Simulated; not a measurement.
# Energy cuts through the bands of monolayer CuS₂

A single sheet of CuS₂, cut from the crystal (space group Pbca), with relaxed atoms (a = 5.473 Å and b = 5.564 Å in the plane). On the left, the states along lines of the zone; on the right, cuts at fixed wave vector, each scaled to its own maximum. Taken from a PBEsol calculation by the program (a plane-wave cutoff of 420 eV and 8 × 8 × 1 k-points). Zero is the Fermi level.

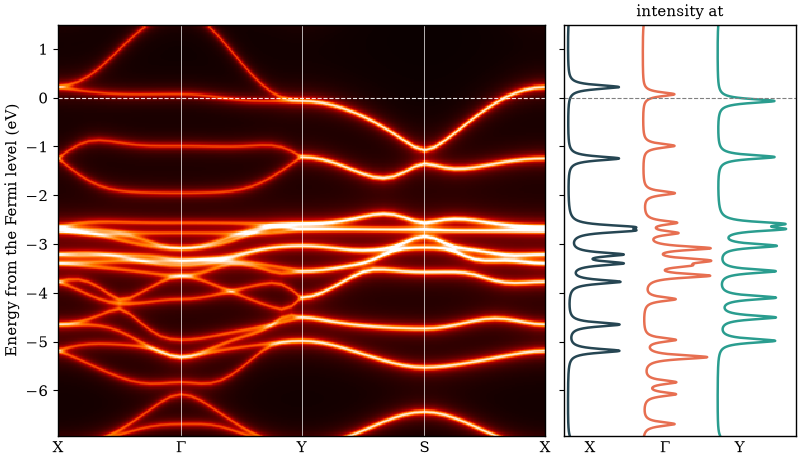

Bands cross the Fermi level on this path, so the sheet is a metal in this calculation. Read downwards, the filled peaks at X begin at −1.25, −2.66, −2.72 and −3.22 eV.

For this picture levels are drawn 100 meV wide (full width at half height), and joined by number between the computed points, so a crossing can look like a narrow gap; bright means much weight. Kohn–Sham levels stand in for the energies that photoemission would measure, and matrix elements, which fade or hide some bands in a real spectrum, are left out. Photoemission itself sees only the part below zero. Whether CuS₂ takes this crystal structure at room conditions isn't tested here. Spin–orbit coupling is left out.

Run time: 24 s on 4 threads of Arm Neoverse V1, shared host (SCF, states at listed k-points, fields at the nuclei and DOS, PBEsol, CuS2, 6 atoms, k-mesh 8×8×1, cutoff 420 eV).
